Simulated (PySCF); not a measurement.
Single-point calculation, with input and output: C2H2Cl4

- system: C2H2Cl4 (1,1,2,2-tetrachloroethane), SMILES ClC(Cl)C(Cl)Cl
- method: CAM-B3LYP/cc-pVDZ, RKS (PySCF 2.14.0)

The geometry comes from this level: GFN2-xTB.

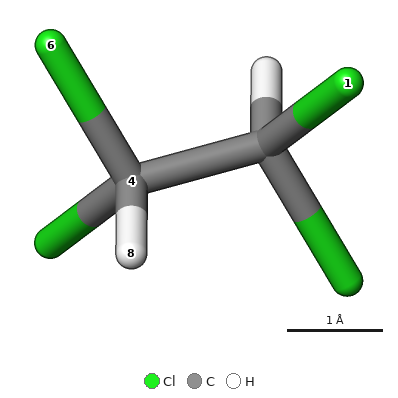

The structure as given in the input (stick view, seen at a tilt; atoms are numbered from 1 in the order of the input). Bond lengths as drawn: C–C 1.52 Å, C–Cl 1.77 to 1.78 Å and C–H 1.09 Å.

Results in brief:

| quantity | value |
| --- | --- |
| outcome | converged |
| total energy | −1918.228797 hartree |
| basis functions | 110 |
| HOMO | −9.82 eV |
| LUMO | 1.02 eV |
| dipole moment | 0.01 D |
| hardware | 1 thread of Intel Xeon (Granite Rapids), 32 GiB of memory available, shared host |
| wall time | 39 s |
| peak memory | 0.61 GiB |

The input (input.py):
```python
from pyscf import gto, dft

mol = gto.M(
    atom='''
Cl      -0.179820      -2.075710       0.532860
C        0.548010      -0.503240       0.150800
Cl       1.605730      -0.667510      -1.265210
C       -0.548240       0.502390      -0.150580
Cl       0.180660       2.075580      -0.534090
Cl      -1.605100       0.668740       1.265750
H        1.159670      -0.192970       1.001210
H       -1.160900       0.192740      -1.000730
''',
    basis='cc-pvdz',
    charge=0,
    max_memory=1860,
    verbose=4,
    spin=0,
)

mf = dft.RKS(mol)
mf.xc = 'cam-b3lyp'
mf.conv_tol = 1e-10
mf.grids.level = 5
mf.kernel()
if not mf.converged:
    mf = mf.newton().run(mf.mo_coeff, mf.mo_occ)

etot = mf.e_tot
print(f'total energy: {etot:.8f} hartree')
```

Launched with:
```bash
OMP_NUM_THREADS=1 python input.py
```

What the program printed:
```
[file] SyntaxWarning: invalid escape sequence '\W'
  S = {(paw_set(r)[0], bool(re.search(r"spin_orbit\W+true|paw_fr", str((r.get("files") or {}).get("input") or "")) or re.search("(?i)spin.orbit\W+(value\W+)?(true|yes)|value\W+spin-orbit", json.dumps(r.get("inputs"), default=str)))) for r in records}

PySCF version 2.14.0

[INPUT] num. atoms = 8
[INPUT] num. electrons = 82
[INPUT] charge = 0
[INPUT] spin (= nelec alpha-beta = 2S) = 0
[INPUT] symmetry False subgroup None
[INPUT] Mole.unit = angstrom
[INPUT] Symbol           X                Y                Z      unit          X                Y                Z       unit  Magmom
[INPUT]  1 Cl    -0.179820000000  -2.075710000000   0.532860000000 AA   -0.339810551719  -3.922523414021   1.006959462736 Bohr   0.0
[INPUT]  2 C      0.548010000000  -0.503240000000   0.150800000000 AA    1.035588813523  -0.950985774926   0.284970699584 Bohr   0.0
[INPUT]  3 Cl     1.605730000000  -0.667510000000  -1.265210000000 AA    3.034389929998  -1.261411085408  -2.390900390061 Bohr   0.0
[INPUT]  4 C     -0.548240000000   0.502390000000  -0.150580000000 AA   -1.036023450532   0.949379507720  -0.284554959837 Bohr   0.0
[INPUT]  5 Cl     0.180660000000   2.075580000000  -0.534090000000 AA    0.341397921664   3.922277749625  -1.009283825869 Bohr   0.0
[INPUT]  6 Cl    -1.605100000000   0.668740000000   1.265750000000 AA   -3.033199402539   1.263735448542   2.391920842168 Bohr   0.0
[INPUT]  7 H      1.159670000000  -0.192970000000   1.001210000000 AA    2.191458694874  -0.364660450257   1.892012693176 Bohr   0.0
[INPUT]  8 H     -1.160900000000   0.192740000000  -1.000730000000 AA   -2.193783058008   0.364225813249  -1.891105624636 Bohr   0.0

nuclear repulsion = 523.764944970363
number of shells = 36
number of NR pGTOs = 230
number of NR cGTOs = 110
basis = cc-pvdz
ecp = {}

******** <class 'pyscf.dft.rks.RKS'> ********
method = RKS
initial guess = minao
damping factor = 0
level_shift factor = 0
DIIS = <class 'pyscf.scf.diis.CDIIS'>
diis_start_cycle = 1
diis_space = 8
diis_damp = 0
SCF conv_tol = 1e-10
SCF conv_tol_grad = None
SCF max_cycles = 50
direct_scf = True
direct_scf_tol = 1e-13
XC library pyscf.dft.libxc version 7.0.0
    S. Lehtola, C. Steigemann, M. J.T. Oliveira, and M. A.L. Marques.,  SoftwareX 7, 1–5 (2018)
XC functionals = cam-b3lyp
    T. Yanai, D. P. Tew, and N. C. Handy.,  Chem. Phys. Lett. 393, 51 (2004)
radial grids:
    Treutler-Ahlrichs [JCP 102, 346 (1995); DOI:10.1063/1.469408] (M4) radial grids

becke partition: Becke, JCP 88, 2547 (1988); DOI:10.1063/1.454033
pruning grids: <function nwchem_prune>
grids dens level: 5
symmetrized grids: False
atomic radii adjust function: <function treutler_atomic_radii_adjust>
small_rho_cutoff = 0
Set gradient conv threshold to 1e-05
Initial guess from minao.
tot grids = 305232
init E= -1919.01457973586
  HOMO = -0.333909272570077  LUMO = -0.0200285731382897  gap/eV = 8.54113
cycle= 1 E= -1918.09305100771  delta_E= 0.922  |g|= 0.698  |ddm|=  2.7
  HOMO = -0.358439996586683  LUMO = -0.0498565599019227  gap/eV = 8.39698
cycle= 2 E= -1917.96048562592  delta_E= 0.133  |g|= 1.06  |ddm|= 1.46
  HOMO = -0.356255111320461  LUMO = 0.035484519181515  gap/eV = 10.65978
cycle= 3 E= -1918.2283567786  delta_E= -0.268  |g|= 0.0338  |ddm|= 0.815
  HOMO = -0.362694301030005  LUMO = 0.034855124224737  gap/eV = 10.81787
cycle= 4 E= -1918.22874299735  delta_E= -0.000386  |g|= 0.0126  |ddm|= 0.0662
  HOMO = -0.360491359215296  LUMO = 0.0376570999554753  gap/eV = 10.83417
cycle= 5 E= -1918.22879407413  delta_E= -5.11e-05  |g|= 0.00189  |ddm|= 0.0197
  HOMO = -0.360702250268975  LUMO = 0.0375051019300114  gap/eV = 10.83577
cycle= 6 E= -1918.22879648031  delta_E= -2.41e-06  |g|= 0.000475  |ddm|= 0.00647
  HOMO = -0.360695995639597  LUMO = 0.0375041056947678  gap/eV = 10.83558
cycle= 7 E= -1918.22879658372  delta_E= -1.03e-07  |g|= 9.76e-05  |ddm|= 0.00112
  HOMO = -0.360694316053851  LUMO = 0.0375148245649326  gap/eV = 10.83582
cycle= 8 E= -1918.22879658824  delta_E= -4.52e-09  |g|= 5.03e-05  |ddm|= 0.000259
  HOMO = -0.360694622289754  LUMO = 0.0375153863745563  gap/eV = 10.83585
cycle= 9 E= -1918.2287965889  delta_E= -6.62e-10  |g|= 9.74e-06  |ddm|= 5.19e-05
  HOMO = -0.360694853838595  LUMO = 0.0375150373822963  gap/eV = 10.83584
cycle= 10 E= -1918.22879658894  delta_E= -3.96e-11  |g|= 1.61e-06  |ddm|= 1.75e-05
  HOMO = -0.360694813742049  LUMO = 0.0375150977833418  gap/eV = 10.83584
```

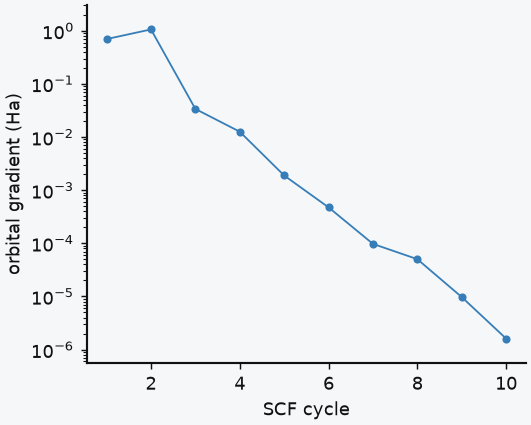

Convergence of the self-consistent field: orbital gradient against the SCF cycle. The residual falls almost steadily, with no more than small rises.

```
Extra cycle  E= -1918.22879658894  delta_E= -3.18e-12  |g|= 7.77e-07  |ddm|= 4.41e-06
converged SCF energy = -1918.22879658894
total energy: -1918.22879659 hartree
```

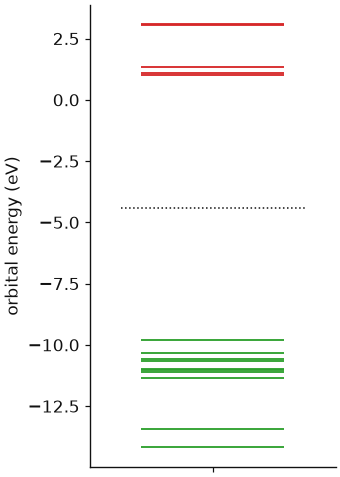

Orbital energies near the frontier; the dotted line parts filled from empty levels, and levels within 0.02 eV of each other stand side by side. Highest filled −9.81 eV, lowest empty 1.02 eV, 10.83 eV apart.
